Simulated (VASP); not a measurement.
# A VASP study of NdAlGe (LDA + U): structure first, properties next

Aim: relax NdAlGe with LDA + U, compute its properties on that cell and hold them against experiment. The steps: relaxing cell and atoms (LDA + U) and second relaxation. The start is a computed cell from the Materials Project.

Main program and level: VASP 6.6.1; LDA, DFT+U (Nd f 5 eV), spin-polarised from a ferromagnetic start; plane waves and PAW (Nd, Al, Ge_d).

The experiments to compare with:

“Spin order and dynamics in the topological rare-earth germanide semimetals” (2024, arxiv:2406.16425) reports for NdAlGe, LaPtSi-type tetragonal, by powder XRD, Rietveld refinement (Al-flux-grown crystals, slightly Al-rich, 300 K): lattice constant a 4.2355 ± 0.0001 Å [room-temperature value; residual Al flux in the sample]; lattice constant c 14.6568 ± 0.0001 Å [room-temperature value; residual Al flux in the sample].

**1. Starting point**

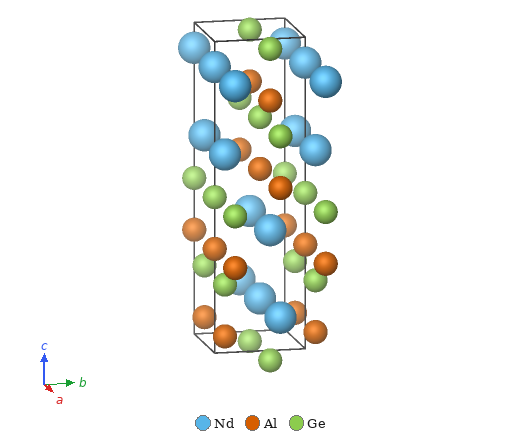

Start, viewed slightly off an axis; neodymium blue, aluminium orange, germanium green. 2×1×1 cells are drawn. This picture shows the conventional cell, with its axes. Some periodic images of atoms are drawn too.

**2. Relaxing cell and atoms (LDA + U)**

Properties are meant for the cell that this level of theory prefers, so cell and atoms are relaxed first (ISIF = 3) until forces and stress are small; EDIFFG sets the threshold. LDA, the lowest rung, knows the local density alone. A Hubbard U penalises fractional filling of the localised shell, which semilocal functionals favour.

The input, INCAR:

```
SYSTEM = NdAlGe
PREC = Accurate
ENCUT = 440
EDIFF = 1E-06
NELM = 150
ISMEAR = 1
SIGMA = 0.2
LREAL = .FALSE.
ALGO = Normal
GGA = CA
NBANDS = 41
ISPIN = 2
MAGMOM = 3 3 0 0 0 0
LDAU = .TRUE.
LDAUTYPE = 2
LDAUL = 3 -1 -1
LDAUU = 5 0 0
LDAUJ = 0 0 0
LDAUPRINT = 1
LASPH = .TRUE.
LMAXMIX = 6
AMIX = 0.2
BMIX = 1E-04
AMIX_MAG = 0.8
BMIX_MAG = 1E-04
LORBIT = 11
LWAVE = .FALSE.
LCHARG = .FALSE.
KPAR = 4
IBRION = 2
NSW = 60
ISIF = 3
EDIFFG = -0.01
```

The input, POSCAR:

```
NdAlGe
1.0
   -2.1339073065      2.1339073065      7.3274510653
    2.1339073065     -2.1339073065      7.3274510653
    2.1339073065      2.1339073065     -7.3274510653
Nd Al Ge
2 2 2
Direct
    0.9185372000      0.4185372000      0.5000000000
    0.1685372100      0.1685372100      0.0000000000
    0.3345536400      0.8345536400      0.5000000000
    0.5845536400      0.5845536400      0.0000000000
    0.5005934700      0.0005934700      0.5000000000
    0.7505934700      0.7505934700      0.0000000000
```

The input, KPOINTS:

```
Automatic mesh
0
Gamma
6 6 6
0 0 0
```

PAW data sets: Nd, Al and Ge_d (PBE family, release 64).

On the command line:

```
$ mpirun -np 4 vasp_std
```

What it wrote:

```text
[banner, memory and clock lines left out]
running    4 mpi-ranks, on    1 nodes
 distrk:  each k-point on    1 cores,    4 groups
 distr:  one band on    1 cores,    1 groups

 POSCAR found type information on POSCAR NdAlGe
 POSCAR found :  3 types and       6 ions
|                                                                             |
|               ----> ADVICE to this user running VASP <----                  |
|                                                                             |
|     You enforced a specific xc type in the INCAR file but a different       |
|     [... a line on the potential file left out ...]
|     I HOPE YOU KNOW WHAT YOU ARE DOING!                                     |
|                                                                             |

 LDA part: xc-table for (Slater(with rela. corr.)+CA(PZ))
 , standard interpolation
 POSCAR, INCAR and KPOINTS ok, starting setup
 FFT: planning ... GRIDC
 FFT: planning ... GRID_SOFT
 FFT: planning ... GRID
 WAVECAR not read
 entering main loop
       N       E                     dE             d eps       ncg     rms          rms(c)
DAV:   1     0.694771852355E+03    0.69477E+03   -0.22338E+04  5936   0.330E+03
DAV:   2     0.127962012768E+03   -0.56681E+03   -0.53344E+03  6488   0.706E+02
DAV:   3    -0.164432156189E+02   -0.14441E+03   -0.13906E+03  8832   0.331E+02
DAV:   4    -0.311506684336E+02   -0.14707E+02   -0.13982E+02  9631   0.117E+02
DAV:   5    -0.331967397535E+02   -0.20461E+01   -0.19812E+01  9606   0.256E+01    0.554E+01
DAV:   6    -0.705173016365E+02   -0.37321E+02   -0.49156E+02  7787   0.120E+02    0.102E+02
DAV:   7    -0.196425743901E+02    0.50875E+02   -0.19413E+02  9616   0.145E+02    0.559E+01
DAV:   8    -0.235651508090E+02   -0.39226E+01   -0.55100E+01  9608   0.371E+01    0.466E+01
DAV:   9    -0.395737506141E+02   -0.16009E+02   -0.12669E+02  9450   0.677E+01    0.616E+01
DAV:  10    -0.500610677425E+02   -0.10487E+02   -0.23389E+01  9493   0.382E+01    0.938E+01
[... 130 further cycles ...]
DAV: 141    -0.332320531708E+02   -0.20044E+00   -0.61656E-01  9803   0.382E+00    0.240E+01
DAV: 142    -0.332705103020E+02   -0.38457E-01   -0.20114E-02  9182   0.174E+00    0.237E+01
DAV: 143    -0.332073299163E+02    0.63180E-01   -0.64268E-02  9389   0.494E+00    0.238E+01
DAV: 144    -0.331133827058E+02    0.93947E-01   -0.14787E-01  9470   0.351E+00    0.231E+01
DAV: 145    -0.331133916431E+02   -0.89373E-05   -0.44661E-03  8070   0.358E-01    0.230E+01
DAV: 146    -0.329033524718E+02    0.21004E+00   -0.22112E-01  7944   0.400E+00    0.210E+01
DAV: 147    -0.328805866634E+02    0.22766E-01   -0.31518E-02  9443   0.232E+00    0.210E+01
DAV: 148    -0.328645370185E+02    0.16050E-01   -0.11083E-01  8876   0.263E+00    0.196E+01
DAV: 149    -0.325665987682E+02    0.29794E+00   -0.69752E-01  9119   0.776E+00    0.163E+01
DAV: 150    -0.324870371737E+02    0.79562E-01   -0.17814E-01  8160   0.666E+00
|                                                                             |
|           W    W    AA    RRRRR   N    N  II  N    N   GGGG   !!!           |
|           W    W   A  A   R    R  NN   N  II  NN   N  G    G  !!!           |
|           W    W  A    A  R    R  N N  N  II  N N  N  G       !!!           |
|           W WW W  AAAAAA  RRRRR   N  N N  II  N  N N  G  GGG   !            |
|           WW  WW  A    A  R   R   N   NN  II  N   NN  G    G                |
|           W    W  A    A  R    R  N    N  II  N    N   GGGG   !!!           |
|                                                                             |
|     The electronic self-consistency was not achieved in the given           |
|     number of steps (NELM). The forces and other quantities evaluated       |
|     might not be reliable so examine the results carefully. If you find     |
|     spurious results, we suggest increasing NELM, if you were close to      |
|     convergence or switching to a different ALGO or adjusting the           |
|     density mixing parameters otherwise.                                    |
|                                                                             |

   1 F= -.32487037E+02 E0= -.32482174E+02  d E =-.324870E+02  mag=    -6.8600
 curvature:   0.00 expect dE= 0.000E+00 dE for cont linesearch  0.000E+00
 trial: gam= 0.00000 g(F)=  0.993E-03 g(S)=  0.909E-01 ort = 0.000E+00 (trialstep = 0.100E+01)
 search vector abs. value=  0.919E-01
 bond charge predicted
       N       E                     dE             d eps       ncg     rms          rms(c)
DAV:   1    -0.357495387985E+02   -0.31829E+01   -0.37088E+01  7951   0.993E+01    0.373E+01
DAV:   2    -0.322972366059E+02    0.34523E+01   -0.21404E+01  8708   0.626E+01    0.181E+01
DAV:   3    -0.331981117095E+02   -0.90088E+00   -0.20060E+00  9514   0.231E+01    0.172E+01
DAV:   4    -0.332065102491E+02   -0.83985E-02   -0.17367E-01  9311   0.277E+00    0.141E+01
DAV:   5    -0.333321177284E+02   -0.12561E+00   -0.13824E+00  8939   0.123E+01    0.134E+01
DAV:   6    -0.334331165345E+02   -0.10100E+00   -0.19508E-01  9663   0.702E+00    0.113E+01
DAV:   7    -0.334684646788E+02   -0.35348E-01   -0.40835E-01  8558   0.115E+01    0.119E+01
DAV:   8    -0.335603660963E+02   -0.91901E-01   -0.39151E-01  9769   0.994E+00    0.153E+01
DAV:   9    -0.336280417500E+02   -0.67676E-01   -0.12121E-01  9697   0.353E+00    0.148E+01
DAV:  10    -0.336970856383E+02   -0.69044E-01   -0.13336E-01  9539   0.519E+00    0.130E+01
DAV:  11    -0.337191674464E+02   -0.22082E-01   -0.39461E-02  9786   0.180E+00    0.115E+01
DAV:  12    -0.337237518445E+02   -0.45844E-02   -0.10354E-02  9629   0.128E+00    0.105E+01
DAV:  13    -0.337207112119E+02    0.30406E-02   -0.12717E-02  8657   0.201E+00    0.938E+00
DAV:  14    -0.337219134796E+02   -0.12023E-02   -0.38120E-03  9346   0.776E-01    0.684E+00
DAV:  15    -0.337268569499E+02   -0.49435E-02   -0.89764E-03  8976   0.154E+00    0.555E+00
DAV:  16    -0.337284898587E+02   -0.16329E-02   -0.19901E-03  9468   0.570E-01    0.494E+00
DAV:  17    -0.337288136704E+02   -0.32381E-03   -0.32667E-04  9347   0.227E-01    0.438E+00
DAV:  18    -0.337289119194E+02   -0.98249E-04   -0.53133E-04  9406   0.416E-01    0.353E+00
DAV:  19    -0.337290333355E+02   -0.12142E-03   -0.10638E-04  8873   0.153E-01    0.318E+00
DAV:  20    -0.337292866914E+02   -0.25336E-03   -0.12771E-04  9425   0.263E-01    0.261E+00
DAV:  21    -0.337295744446E+02   -0.28775E-03   -0.15913E-04  9587   0.254E-01    0.223E+00
DAV:  22    -0.337299762408E+02   -0.40180E-03   -0.29668E-04  9181   0.376E-01    0.177E+00
DAV:  23    -0.337304686029E+02   -0.49236E-03   -0.68049E-04  9286   0.526E-01    0.128E+00
DAV:  24    -0.337311003034E+02   -0.63170E-03   -0.13368E-03  8707   0.811E-01    0.687E-01
DAV:  25    -0.337316907656E+02   -0.59046E-03   -0.19408E-03  9391   0.881E-01    0.607E-02
DAV:  26    -0.337320105211E+02   -0.31976E-03   -0.68532E-04  9050   0.569E-01    0.272E-01
DAV:  27    -0.337320387131E+02   -0.28192E-04   -0.68999E-05  7905   0.444E-02    0.279E-01
DAV:  28    -0.337321104510E+02   -0.71738E-04   -0.35198E-05  9017   0.139E-01    0.356E-01
DAV:  29    -0.337323397970E+02   -0.22935E-03   -0.60277E-04  9101   0.539E-01    0.492E-01
DAV:  30    -0.337323916267E+02   -0.51830E-04   -0.10364E-04  9502   0.127E-01    0.426E-01
[...]
DAV:  34    -0.337322665324E+02    0.31690E-04   -0.18502E-05  7949   0.937E-02    0.281E-01
DAV:  35    -0.337322259858E+02    0.40547E-04   -0.26110E-05  8015   0.104E-01    0.300E-01
DAV:  36    -0.337323437669E+02   -0.11778E-03   -0.16882E-04  8701   0.314E-01    0.228E-01
DAV:  37    -0.337324320869E+02   -0.88320E-04   -0.20748E-04  9247   0.278E-01    0.196E-01
DAV:  38    -0.337325060836E+02   -0.73997E-04   -0.18239E-04  8694   0.296E-01    0.169E-01
DAV:  39    -0.337325663109E+02   -0.60227E-04   -0.27560E-04  9286   0.358E-01    0.892E-02
DAV:  40    -0.337325982406E+02   -0.31930E-04   -0.17946E-04  9084   0.273E-01    0.568E-02
DAV:  41    -0.337326053964E+02   -0.71557E-05   -0.14919E-05  6674   0.640E-02    0.456E-02
DAV:  42    -0.337326074803E+02   -0.20840E-05   -0.34097E-06  5416   0.358E-02    0.417E-02
DAV:  43    -0.337326103715E+02   -0.28911E-05   -0.86496E-06  6165   0.631E-02    0.290E-02
DAV:  44    -0.337326140703E+02   -0.36988E-05   -0.30976E-05  8864   0.108E-01    0.167E-02
DAV:  45    -0.337326146621E+02   -0.59182E-06   -0.18718E-07  4694   0.200E-02
   2 F= -.33732615E+02 E0= -.33739178E+02  d E =-.124558E+01  mag=    -6.1359
[... from here on, the cycles between the ionic steps are left out ...]
   3 F= -.33732616E+02 E0= -.33739164E+02  d E =-.124558E+01  mag=    -6.1359
   4 F= -.33730393E+02 E0= -.33733819E+02  d E =0.222343E-02  mag=    -6.1153
   5 F= -.33746306E+02 E0= -.33751085E+02  d E =-.136904E-01  mag=    -6.1252
   6 F= -.33760032E+02 E0= -.33764427E+02  d E =-.137256E-01  mag=    -6.1419
   7 F= -.33760070E+02 E0= -.33764449E+02  d E =-.137639E-01  mag=    -6.1435
   8 F= -.33762972E+02 E0= -.33767020E+02  d E =-.290194E-02  mag=    -6.1451
   9 F= -.33763840E+02 E0= -.33767643E+02  d E =-.376933E-02  mag=    -6.1464
  10 F= -.33763859E+02 E0= -.33767649E+02  d E =-.378890E-02  mag=    -6.1465
  11 F= -.33763984E+02 E0= -.33768018E+02  d E =-.124400E-03  mag=    -6.1499
  12 F= -.33764122E+02 E0= -.33768033E+02  d E =-.262516E-03  mag=    -6.1479
  13 F= -.33764121E+02 E0= -.33768082E+02  d E =-.261609E-03  mag=    -6.1486
  14 F= -.33764127E+02 E0= -.33768060E+02  d E =-.268123E-03  mag=    -6.1480
  15 F= -.33764127E+02 E0= -.33768074E+02  d E =-.268112E-03  mag=    -6.1481
  16 F= -.33764283E+02 E0= -.33768250E+02  d E =-.156123E-03  mag=    -6.1473
  17 F= -.33764318E+02 E0= -.33768299E+02  d E =-.191047E-03  mag=    -6.1470
  18 F= -.33764336E+02 E0= -.33768328E+02  d E =-.209061E-03  mag=    -6.1462
  19 F= -.33764338E+02 E0= -.33768321E+02  d E =-.210339E-03  mag=    -6.1464
  20 F= -.33764339E+02 E0= -.33768321E+02  d E =-.211508E-03  mag=    -6.1464
  21 F= -.33764357E+02 E0= -.33768288E+02  d E =-.182400E-04  mag=    -6.1459
 trial-energy change:   -0.000018  1 .order    0.000002   -0.000074    0.000078
 step:   0.6698(harm=  0.4903)  dis= 0.00039  next Energy=   -33.764369 (dE=-0.305E-04)
 bond charge predicted
       N       E                     dE             d eps       ncg     rms          rms(c)
DAV:   1    -0.337643861926E+02   -0.28583E-04   -0.11856E-03  8361   0.470E-01    0.785E-02
DAV:   2    -0.337643763770E+02    0.98156E-05   -0.18093E-04  9224   0.207E-01    0.661E-02
DAV:   3    -0.337643680700E+02    0.83070E-05   -0.24914E-05  8706   0.693E-02    0.249E-02
DAV:   4    -0.337643653458E+02    0.27243E-05   -0.19595E-06  4643   0.229E-02    0.136E-02
DAV:   5    -0.337643622029E+02    0.31428E-05   -0.10166E-05  7986   0.430E-02    0.316E-02
DAV:   6    -0.337643613919E+02    0.81106E-06   -0.11295E-06  4730   0.205E-02
  22 F= -.33764361E+02 E0= -.33768303E+02  d E =-.225898E-04  mag=    -6.1461
 curvature:  -0.24 expect dE=-0.121E-04 dE for cont linesearch -0.690E-05
 trial: gam= 0.07556 g(F)=  0.598E-05 g(S)=  0.453E-04 ort = 0.485E-04 (trialstep = 0.940E+00)
 search vector abs. value=  0.591E-04
 reached required accuracy - stopping structural energy minimisation
```

The job ended after 51 min (4 MPI ranks of Intel Xeon 6975P-C (Granite Rapids), shared host; peak memory 2.3 GiB; 3.4 h of CPU time).

Lines that name or quote the potential files are left out of all logs, and their timing lines are given in words.

(Continued in part 2 of 3.)

[Lines on the potential files, build, host, timing and source positions are cut from VASP's logs without a mark.]

[Logs are printed without paths, hosts, clocks, repeated set-up lines and the standing remarks that a program may print on its own settings, such as how far it seeks lower states.]

[Hosts, paths, dates, database ids (printed as entryN), source tags and the programs' standing remarks are cut or masked in the printed files.]

[A measured line is paired with the nearest computed mode of its activity, which favours agreement.]

[In band tables of VASP the shares of atoms and orbitals are scaled to a sum of 1 inside the atoms' spheres.]
